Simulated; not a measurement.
# Lattice dynamics of RbCl (Fm-3m), part 2 of 2

Task: relax RbCl (Fm-3m), then find its harmonic phonons.

DFT PBE, scalar-relativistic, plane waves, PAW.

So far. Step 3 (Relaxing to small forces for the phonons): The forces vanish by symmetry and the pressure is 0.005 GPa, within the tolerances set. The cell now holds 37.57 Å³/atom. The relaxed cell has a = 6.698 Å (conventional setting).

The database entry behind the starting cell differs from later determinations by our own check (about 0.5 % short), so it need not match the best structure at ambient conditions.

### Step 4. Zone-centre response

The zone centre comes first: it holds the modes that light can see, as far as symmetry allows. The response to a homogeneous field gives the Born charges and the dielectric tensor.

Input file input.yaml:

```yaml
crystal:
  lattice:
    - [0.0, 3.349126005, 3.349126005]
    - [3.349126005, 0.0, 3.349126005]
    - [3.349126005, 3.349126005, 0.0]
  atoms:
    - { symbol: Rb, position: [0.0, 0.0, 0.0] }
    - { symbol: Cl, position: [0.5, 0.5, 0.5] }
kpoints:
  mp_grid: { grid: [8, 8, 8] }
hamiltonian:
  xc: pbe
scf:
  occupations: { method: fixed }
output:
  eigenvalues: true
phonons:
  method: dfpt
  dielectric: true
  rigid_motions: translations
```

Command:

```
$ dft run input.yaml --threads 4 --pin off --max-ram 7168MiB --backend cpu --events-out ev --progress --plain --runs-dir out
```

Numbers of over 12 decimals in the logs are rounded to 6 here.

Output:

```text
[...]
Crystal: 2 atoms, lattice volume = 75.132 Å³
Basis set: ecut = 420 eV, 1459 PW (Γ), exchange–correlation on 64×64×64 points (8 copies of the dense FFT grid, shifted against one another)
Bands: 12, of which v1, the nominal top of the filled ones, is band 8 counted from 1 (7 counted from 0)
Symmetry: 48 space group operations
k-points: 59 of 512 (irreducible under 8 space group operations, time reversal used)
[...]
SCF iter   1: F=—  HF=-4350.764784 eV  |F-HF|=—  |Δ(HF+E_count)|=         —  Δρ=1.65e-4  dr2=3.28e-5  ethr=1.77e-3  ⟨swp⟩=6.1  Hψ=4039  notcnv=0  defer=114
[...]
SCF iter   6: F=-4350.765100 eV  HF=-4350.765100 eV  |F-HF|=2.73e-11  |Δ(HF+E_count)|=  4.09e-11  Δρ=1.48e-7  dr2=9.45e-12  ethr=1.00e-12  ⟨swp⟩=8.9  Hψ=5330  notcnv=0
SCF 1 converged in 6 iterations: F = -4350.765100 eV  dr2 = 9.45e-12
[...]
DFPT response loops at Γ: preconditioner auto → none (the input reference at scf.mixing.eps_inf says where Resta's filter doesn't serve); β = 0.50; Broyden in place of MSR1
SCF converged after 6 iterations
Free energy (F): -4350.765100 eV
[...]
Internal energy: -4350.765100 eV  (E = F + TS)
E sigma→0 (E₀):  -4350.765100 eV
Fermi energy:    0.664042 eV
[...]
--- Band table (eV; the first three rows and the last of 59) ---
  k-point 0: bands = [... 4 lower, -7.4343, 0.6640, 0.6640, 0.6640, 5.4995, 8.6089, 8.6089, 8.6089]
  k-point 1: bands = [... 4 lower, -7.4320, 0.5239, 0.6185, 0.6185, 5.8422, 8.4891, 8.7930, 8.7930]
  k-point 2: bands = [... 4 lower, -7.4266, 0.2288, 0.5124, 0.5124, 6.7023, 8.3629, 9.3233, 9.3233]
  k-point 58: bands = [... 4 lower, -7.4277, 0.2702, 0.4280, 0.4280, 8.2501, 8.2501, 9.7326, 9.7864]
--- Phonons (Γ-DFPT): 2 representative perturbations + reference, on 59 of 512 k-points (Σ response iterations 7) ---
  k mesh reduced under 8 symmetry operations, with k and −k counted as one. Each operation leaves every solved perturbation unchanged. A smaller set is not considered because the run solves the response to a homogeneous field
  ASR residual: 4.013e-4 → 0.000e0 eV/Å²; symmetrization residual: 4.430e-7 eV/Å²
  ASR residual per site (eV/Å²): 4.01e-4 4.29e-5
  Γ frequencies (cm⁻¹): 0.00 0.00 0.00 101.68 101.68 101.68
  ε∞ (high-frequency dielectric tensor):
        2.280028    -0.000000    -0.000000
        0.000000     2.280028    -0.000000
        0.000000    -0.000000     2.280028
  ε⁰ (static dielectric tensor: ions relaxed, cell fixed):
        5.717692    -0.000000    -0.000000
       -0.000000     5.717692    -0.000000
       -0.000000    -0.000000     5.717692
  ε⁰ − ε∞ (ionic part):
        3.437664    -0.000000    -0.000000
       -0.000000     3.437664    -0.000000
       -0.000000    -0.000000     3.437664
  softest optical mode at Γ: 101.68 cm⁻¹; the repairs (sum rule, projections) moved no ω² at Γ by more than (1.14 cm⁻¹)²
  Born effective charges Z* (e; rows j = field, columns β = displacement):
    site 0:
         1.16614   -0.00000    0.00000
        -0.00000    1.16614   -0.00000
        -0.00000   -0.00000    1.16614
    site 1:
        -1.16614    0.00000    0.00000
         0.00000   -1.16614    0.00000
         0.00000    0.00000   -1.16614
  Z* charge neutrality: 2.370e-5 e pre-enforcement
  k-mesh period / interband length: 37.9 Å / 1.19 Å = 31.95 at k = (0.0000, 0.0000, 0.0000), direct gap 4.835 eV — 14 or more, which is no proof of convergence
  optical modes at Γ without the LO–TO term, one row a degenerate level:
      ω (cm⁻¹)  modes    IR ((D/Å)²/amu)
        101.68      3             3.7562
  optical modes at Γ + LO–TO along q̂ = [1.0000, 0.0000, 0.0000]:
      ω (cm⁻¹)  modes    IR ((D/Å)²/amu)
        101.68      2             2.5042
        161.02      1             1.2521
  optical modes at Γ + LO–TO along q̂ = [0.0000, 1.0000, 0.0000]:
      ω (cm⁻¹)  modes    IR ((D/Å)²/amu)
        101.68      2             2.5042
        161.02      1             1.2521
  optical modes at Γ + LO–TO along q̂ = [0.0000, 0.0000, 1.0000]:
      ω (cm⁻¹)  modes    IR ((D/Å)²/amu)
        101.68      2             2.5042
        161.02      1             1.2521
```

Run time: 7.1 s. Hardware: 4 threads of Arm Neoverse V1, shared host; peak memory 0.51 GiB; 27 s of CPU time.

This step gave:

| Item | Value |
| --- | --- |
| sum-rule residual before enforcement | 4.01e-4 eV/Å² |
| miss of the charge sum rule | 2.37e-5 e |
| point group | m-3m |
| highest optical mode at the zone centre (no LO-TO term) | 101.7 cm⁻¹ |
| lowest optical zone-centre mode | 101.7 cm⁻¹ |
| mean high-frequency dielectric constant | 2.28 |
| largest Born charge (third of the trace) | 1.166 e |
| mean static dielectric constant | 5.718 |
| top of the zone-centre spectrum with the field | 161.0 cm⁻¹ |

Without the LO-TO term. Patterns of degenerate modes are one choice out of their space. The modes at Γ (shares of kinetic energy by element, %):

```csv
mode,frequency (cm⁻¹),symmetry,Rb %,Cl %
1,0.0,acoustic,71,29
2,0.0,acoustic,71,29
3,0.0,acoustic,71,29
4,101.7,T1u,29,71
5,101.7,T1u,29,71
6,101.7,T1u,29,71
```

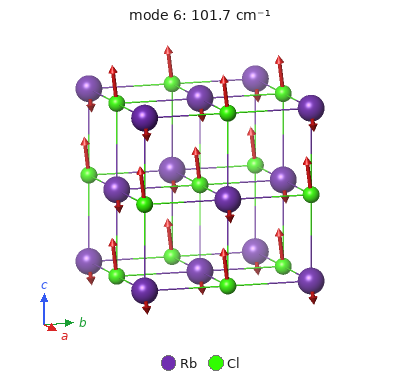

Displacement patterns of mode 6 at Γ; arrows are exaggerated. Some periodic images of atoms are drawn too.

Optical modes at the zone centre, without and with the macroscopic field of the longitudinal modes; each column is sorted by frequency, so a row need not hold one and the same mode. Modes with and without the field, by row:

| rank among optical modes | no field (cm⁻¹) | q along (1, 0, 0) (cm⁻¹) |
| --- | --- | --- |
| 1 | 101.7 | 101.7 |
| 2 | 101.7 | 101.7 |
| 3 | 101.7 | 161 |

Born charge (rows field, columns displacement) (e), principal values of the symmetric part by kind of site:

| atom | atoms with these values | low | middle | high | mean |
| --- | --- | --- | --- | --- | --- |
| Rb1 | 1 | 1.17 | 1.17 | 1.17 | 1.17 |
| Cl2 | 1 | -1.17 | -1.17 | -1.17 | -1.17 |

In full for Cl2:

```
-1.17  0.00  0.00
 0.00 -1.17  0.00
 0.00  0.00 -1.17
```

High-frequency dielectric tensor:

```
2.28 0.00 0.00
0.00 2.28 0.00
0.00 0.00 2.28
```

Static dielectric tensor (ions relaxed, fixed cell):

```
5.72 0.00 0.00
0.00 5.72 0.00
0.00 0.00 5.72
```

Transverse modes. Infrared lines, with heights relative to the strongest:

```csv
position (cm⁻¹),label,relative intensity
102,T1u,100
```

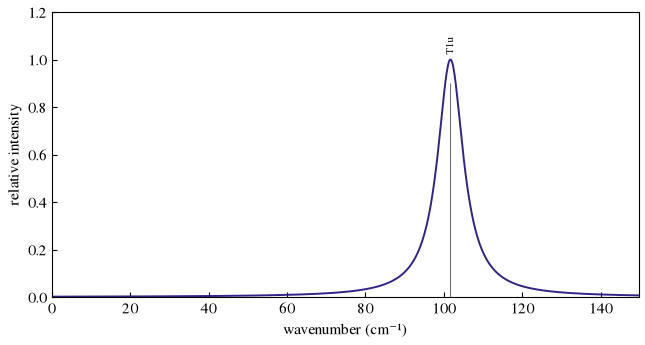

The infrared spectrum, broadened with Lorentzians of width 8 cm⁻¹; bars mark the lines.

Before it was imposed, the acoustic sum rule was missed by 4.0e-4 eV/Å² and the charge sum rule by 2.4e-5 e. Small misses are needed for a sound result but don't prove that mesh and cutoff are converged. The lowest optical mode is real, 102 cm⁻¹.

### Step 5. Phonons on a q mesh

Stability and thermal properties need the whole zone. Linear response on a 4×4×4 q mesh gives force constants as far as a supercell of that size would, and the tensors from the zone-centre run are typed in so that the long-range dipole term is interpolated apart.

input.yaml, the sections that differ from step 4:

```yaml
phonons:
  method: dfpt
  qmesh: [4, 4, 4]
  temperatures: { t_max: 1000, t_step: 50 }
  qpath:
    path:
      - [[0.0, 0.0, 0.0], [0.5, 0.0, 0.5], [0.625, 0.25, 0.625]]
      - [[0.375, 0.375, 0.75], [0.0, 0.0, 0.0], [0.5, 0.5, 0.5], [0.5, 0.25, 0.75], [0.5, 0.0, 0.5]]
    npoints: 10
  non_analytic_term:
    high_frequency_dielectric_tensor: [[2.28, 0.0, 0.0], [0.0, 2.28, 0.0], [0.0, 0.0, 2.28]]
    born_effective_charges:
      - { species: Rb, tensor: [[1.1661, 0.0, 0.0], [0.0, 1.1661, 0.0], [0.0, 0.0, 1.1661]] }
      - { species: Cl, tensor: [[-1.1661, 0.0, 0.0], [0.0, -1.1661, 0.0], [0.0, 0.0, -1.1661]] }
    source: "zone-centre run at this cell"
# crystal, kpoints, hamiltonian, scf, output: as in step 4
```

Output:

```text
[...]
Crystal: 2 atoms, lattice volume = 75.132 Å³
Basis set: ecut = 420 eV, 1459 PW (Γ), exchange–correlation on 64×64×64 points (8 copies of the dense FFT grid, shifted against one another)
Bands: 12, of which v1, the nominal top of the filled ones, is band 8 counted from 1 (7 counted from 0)
Symmetry: 48 space group operations
k-points: 29 of 512
[...]
SCF iter   1: F=—  HF=-4350.764853 eV  |F-HF|=—  |Δ(HF+E_count)|=         —  Δρ=1.51e-4  dr2=2.41e-5  ethr=1.77e-3  ⟨swp⟩=6.0  Hψ=1986  notcnv=0  defer=54
[...]
SCF iter   8: F=-4350.765100 eV  HF=-4350.765100 eV  |F-HF|=9.09e-13  |Δ(HF+E_count)|=  1.52e-10  Δρ=9.42e-8  dr2=4.73e-12  ethr=1.00e-12  ⟨swp⟩=9.8  Hψ=2276  notcnv=0
SCF 1 converged in 8 iterations: F = -4350.765100 eV  dr2 = 4.73e-12
[...]
NSCF: frozen V_eff on 29 k-points
[...]
DFPT response loops at q = (0, 0, 0) (fractional): preconditioner auto → none (the input reference at scf.mixing.eps_inf says where Resta's filter doesn't serve); β = 0.50; Broyden in place of MSR1
[...]
SCF converged after 8 iterations
Free energy (F): -4350.765100 eV
[...]
Internal energy: -4350.765100 eV  (E = F + TS)
E sigma→0 (E₀):  -4350.765100 eV
Fermi energy:    0.664041 eV
[...]
--- Band table (eV; the first three rows and the last of 29) ---
  k-point 0: bands = [... 4 lower, -7.4343, 0.6640, 0.6640, 0.6640, 5.4995, 8.6089, 8.6089, 8.6089]
  k-point 1: bands = [... 4 lower, -7.4320, 0.5239, 0.6185, 0.6185, 5.8422, 8.4891, 8.7930, 8.7930]
  k-point 2: bands = [... 4 lower, -7.4266, 0.2288, 0.5124, 0.5124, 6.7023, 8.3629, 9.3233, 9.3233]
  k-point 28: bands = [... 4 lower, -7.4277, 0.2702, 0.4280, 0.4280, 8.2500, 8.2500, 9.7326, 9.7864]
--- Phonons (Γ-DFPT): 2 representative perturbations + reference (Σ response iterations 6) ---
  ASR residual: 2.063e-4 → 0.000e0 eV/Å²; symmetrization residual: 2.409e-6 eV/Å²
  ASR residual per site (eV/Å²): 2.06e-4 3.41e-5
  Γ frequencies (cm⁻¹): 0.00 0.00 0.00 101.68 101.68 101.68
--- Phonons (arbitrary-q DFPT): 8 irreducible q on the 4×4×4 mesh ---
  q = [0.0000, 0.0000, 0.0000] (star 1, of the zone-centre solve; hermiticity 5.06e-6, symmetrization 2.52e-13): -0.00 -0.00 0.00 101.68 101.68 101.68
  q = [0.0000, 0.0000, 0.2500] (star 8, 2 solved perturbations on 288 of 512 k-point pairs; hermiticity 2.85e-6, symmetrization 1.51e-8): 39.56 39.56 58.55 99.26 99.26 151.89
[...]
q = [0.0000, 0.2500, 0.2500] (star 6, 4 solved perturbations in 528 linear systems a pass and spin channel, the states on 164 of 512 k-point pairs; hermiticity 2.56e-6, symmetrization 9.04e-8): 30.57 30.57 71.16 103.97 103.97 135.15
[...]
sum rule: each row above includes the acoustic sum rule's correction from the zone centre's row sums; it moved no ω² by more than (0.81 cm⁻¹)²
  mesh force constants: q→R imaginary residual 4.04e-18; ASR residual 2.063e-4 → 0.000e0 eV/Å²; symmetrization residual 1.554e-15 eV/Å²
  interpolated dispersion: 63 rows × 6 modes
  density of states and harmonic sums: on the 16×16×16 q-mesh, interpolated from the force constants of a 4×4×4 supercell (with the dipole–dipole term of supplied tensors)
  largest difference from the sums on the solved wave vectors: F 1.46e-2 eV, S 1.86e-5 and C_V 3.97e-6 eV/K
  zero-point energy: 0.031556 eV/cell   skipped modes (ω ≤ 0): 3   left out of the sums: 1.22e-4 of the cell's modes: C_V's classical limit lies that fraction below 3 k_B per atom; for a crystal, a wire or a layer, F and S can be off by more, and a phonons.interpolated_qmesh denser along its periods is the remedy for the sampling
```

Elapsed: 89 s, on 4 threads; peak memory 1.1 GiB; 5.8 min of CPU time.

Numbers from this step:

| Property | Result |
| --- | --- |
| sum-rule residual before enforcement | 2.06e-4 eV/Å² |
| lowest frequency on the path | 0 cm⁻¹ |
| highest frequency on the path or at a solved wavevector | 161 cm⁻¹ |
| mean frequency | 84.9 cm⁻¹ |
| Debye temperature (second moment) | 168 K |
| logarithmic mean frequency | 78.6 cm⁻¹ |
| lowest mode on the q mesh (acoustic modes at Γ apart) | 30.57 cm⁻¹ |
| zero-point energy per atom | 15.78 meV |
| heat capacity at 300 K | 24.56 J/(mol atoms K) |
| vibrational entropy at 300 K | 49.48 J/(mol atoms K) |

Frequencies (cm⁻¹) solved at each irreducible wavevector; negative means imaginary. Frequencies by wavevector, by row:

```csv
q in reciprocal lattice units,star,mode 1,mode 2,mode 3,mode 4,mode 5,mode 6
0 0 0,1,0,0,0,101.7,101.7,101.7
0 0 0.25,8,39.6,39.6,58.5,99.3,99.3,151.9
0 0 -0.5,4,58.5,58.5,93.9,95.1,95.1,135.3
0 0.25 0.25,6,30.6,30.6,71.2,104,104,135.2
0 0.25 -0.5,24,49.9,61.3,76.7,101.3,104.9,124.2
0 0.25 -0.25,12,49.4,58.3,80.2,95,107.5,131.1
0 -0.5 -0.5,3,42.1,42.1,73.6,106,106,116.1
0.25 -0.5 -0.25,6,61.4,61.4,68.1,106.6,110.9,110.9
```

Interpolated from a 4×4×4 q mesh, with the LO-TO term (at Γ the limit along the path; where Γ stands inside the path, tables give the limit on arrival). Phonon branches along the path, in cm⁻¹:

| point | branch 1 | branch 2 | branch 3 | branch 4 | branch 5 | branch 6 |
| --- | --- | --- | --- | --- | --- | --- |
| Γ | 0 | 0 | 0 | 102 | 102 | 161 |
| X | 42 | 42 | 74 | 106 | 106 | 116 |
| U | 52 | 68 | 68 | 102 | 113 | 114 |
| jump to K | 52 | 68 | 68 | 102 | 113 | 114 |
| Γ | 0 | 0 | 0 | 102 | 102 | 161 |
| L | 58 | 58 | 94 | 95 | 95 | 135 |
| W | 61 | 61 | 68 | 107 | 111 | 111 |
| X | 42 | 42 | 74 | 106 | 106 | 116 |

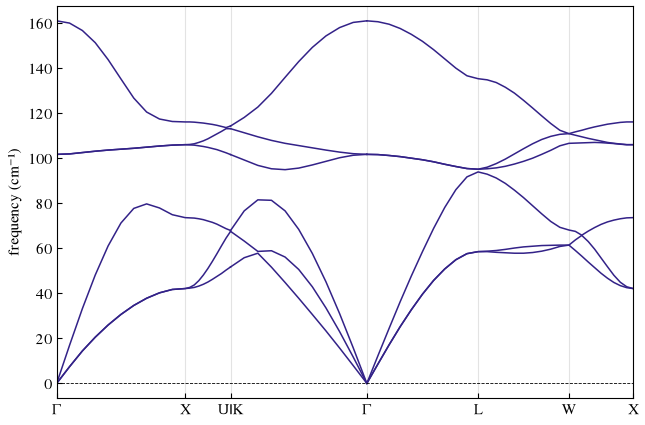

Phonon branches along the path.

The phonon density of states has structure finer than the step of the table below, so its rows give means over 10 cm⁻¹, whole bins alone (the curve runs from 1 to 161 cm⁻¹). Peaks (cm⁻¹: height): 57.0: 0.124, 77.0: 0.0857, 103.0: 0.179, 117.0: 0.0415.

Tetrahedra on a 16×16×16 mesh, mean over bins of 2 cm-1. Interpolated from a 4×4×4 q mesh. Table of phonon density of states by wavenumber; means over each step:

| wavenumber (cm⁻¹) | phonon density of states (1/cm⁻¹/cell) |
| --- | --- |
| 10 | 0.00105 |
| 20 | 0.00516 |
| 30 | 0.0143 |
| 40 | 0.0364 |
| 50 | 0.0669 |
| 60 | 0.0860 |
| 70 | 0.0330 |
| 80 | 0.0497 |
| 90 | 0.0119 |
| 100 | 0.139 |
| 110 | 0.0626 |
| 120 | 0.0352 |
| 130 | 0.0295 |
| 140 | 0.0179 |
| 150 | 0.00956 |

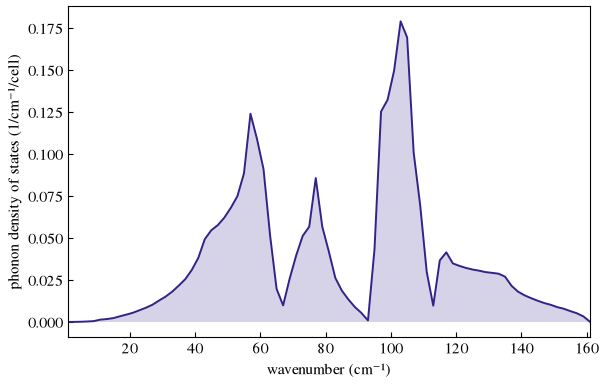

Phonon density of states against wavenumber.

The partial phonon density of states has structure finer than the step of the table below, so its rows give means over 10 cm⁻¹, whole bins alone (the curve runs from -10 to 175 cm⁻¹). Peaks (cm⁻¹: height): Cl 102.9: 0.130; Rb 58.7: 0.100, 77.3: 0.0597, 104.1: 0.0301.

Phonopy on the run's constants, 15x15x15 mesh, Gaussian sigma 2.0 cm-1. Interpolated from a 4×4×4 q mesh. Table of partial phonon density of states by wavenumber; means over each step; values in 1/cm⁻¹/cell:

```csv
wavenumber (cm⁻¹),Cl,Rb
0,2.7e-5,6.3e-5
10,3.5e-4,8.7e-4
20,0.00148,0.00388
30,0.00376,0.0110
40,0.00803,0.0285
50,0.0105,0.0563
60,0.00657,0.0762
70,0.00398,0.0323
80,0.00474,0.0428
90,0.00987,0.00824
100,0.110,0.0198
110,0.0566,0.0113
120,0.0323,0.00154
130,0.0271,0.00175
140,0.0153,0.00255
150,0.00745,0.00223
160,0.00200,7.5e-4
170,3.0e-6,8.0e-7
```

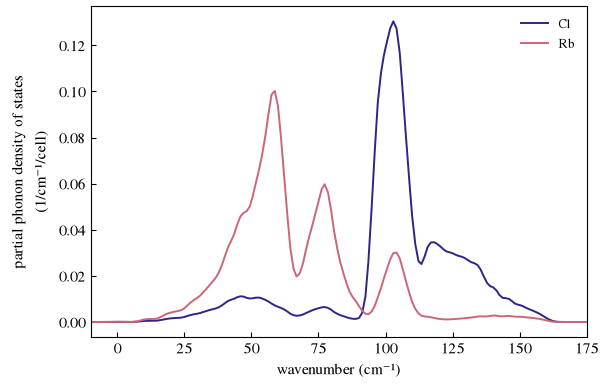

Partial phonon density of states against wavenumber.

Second derivatives of the energy by pair, one row for each kind of neighbour of each atom listed. Each entry sums the pair over the periodic images of the supercell that the q mesh stands for, and in a polar crystal it holds the long-range dipole part too. Force constants by pair, by row:

```csv
atom,neighbour,distance (Å),third of the trace (eV/Å²),along the pair's line (eV/Å²)
Rb1,itself,0,1.534,–
Rb1,Cl,3.349,-0.2236,-0.396
Rb1,Rb,4.736,-0.0111,-0.2023
Rb1,Cl,5.801,2.00e-4,0.0775
Rb1,Rb,6.698,-0.0234,-0.0913
Rb1,Cl,7.489,0.008,0.0506
Cl2,itself,0,1.476,–
Cl2,Rb,3.349,-0.2236,-0.396
Cl2,Cl,4.736,-0.0053,-0.1555
Cl2,Rb,5.801,2.00e-4,0.0775
Cl2,Cl,6.698,-0.0261,-0.1043
Cl2,Rb,7.489,0.008,0.0506
```

Harmonic thermodynamic functions per atom, from the density of states. Interpolated from a 4×4×4 q mesh. Thermodynamic functions, by row:

```
T (K)  F_vib (meV/atom)  S (J/mol-atom/K)  C_V (J/mol-atom/K)
    0             15.78                 0                   0
   50             13.92             10.31               15.54
  100              4.94             23.54               21.82
  200            -28.61             39.61               24.09
  300             -75.1             49.48               24.56
  400            -130.2             56.57               24.72
  500            -191.8              62.1                24.8
  600            -258.6             66.62               24.84
  700            -329.7             70.46               24.87
  800            -404.5             73.78               24.89
  900            -482.5             76.71                24.9
 1000            -563.4             79.33               24.91
```

Harmonic mean-square displacement, third of the trace. Interpolated from a 4×4×4 q mesh. Mean square displacements, by row:

| T (K) | Rb1 U_eq (Å²) | Cl2 U_eq (Å²) |
| --- | --- | --- |
| 0 | 0.00341 | 0.00513 |
| 100 | 0.01019 | 0.01095 |
| 300 | 0.02934 | 0.02995 |
| 600 | 0.05845 | 0.05933 |

Symmetry leaves 8 wavevectors to solve. The lowest mode among them, the acoustic zeros apart, lies at q = (0, 0.25, 0.25) and is real, 30.6 cm⁻¹.

### Step 6. What came out

- space group after relaxation (within 0.01 Å): Fm-3m
- volume per atom: 37.6 Å³
- gap on the k-mesh: 4.84 eV
- highest optical mode at the zone centre (no LO-TO term): 102 cm⁻¹
- top of the zone-centre spectrum with the field: 161 cm⁻¹
- lowest optical zone-centre mode: 102 cm⁻¹
- mean high-frequency dielectric constant: 2.28
- mean static dielectric constant: 5.72
- largest Born charge (third of the trace): 1.17 e
- lowest mode on the q mesh (acoustic modes at Γ apart): 30.6 cm⁻¹
- highest frequency on the path or at a solved wavevector: 161 cm⁻¹
- zero-point energy per atom: 15.8 meV
- heat capacity at 300 K: 24.6 J/(mol atoms K)
- vibrational entropy at 300 K: 49.5 J/(mol atoms K)
- Debye temperature (second moment): 168 K
- imaginary modes on the 4×4×4 q mesh: none

**Reading.** The structure is a minimum as far as tested: no mode is imaginary at the 8 irreducible wavevectors of the 4×4×4 mesh, and the softest away from the acoustic zeros lies at 31 cm⁻¹. Without the field, the optical modes at Γ form one degenerate level at 102 cm⁻¹. The highest mode in this list at Γ, 101.7 cm⁻¹, is mostly motion of Cl (71 % of the kinetic energy). With the macroscopic field of the longitudinal modes the top of the zone-centre spectrum lies at 161 cm⁻¹, against 102 cm⁻¹ without it. Lattice motion raises the mean dielectric constant from 2.28 to 5.718. The strongest infrared line is at 102 cm⁻¹. These are harmonic frequencies at zero temperature: anharmonic shifts, linewidths and thermal expansion are left out.

[Logs are printed without paths, hosts, clocks, repeated set-up lines and the standing remarks that a program may print on its own settings, such as how far it seeks lower states.]

[Hosts, paths, dates, database ids (printed as entryN), source tags and the programs' standing remarks are cut or masked in the printed files.]
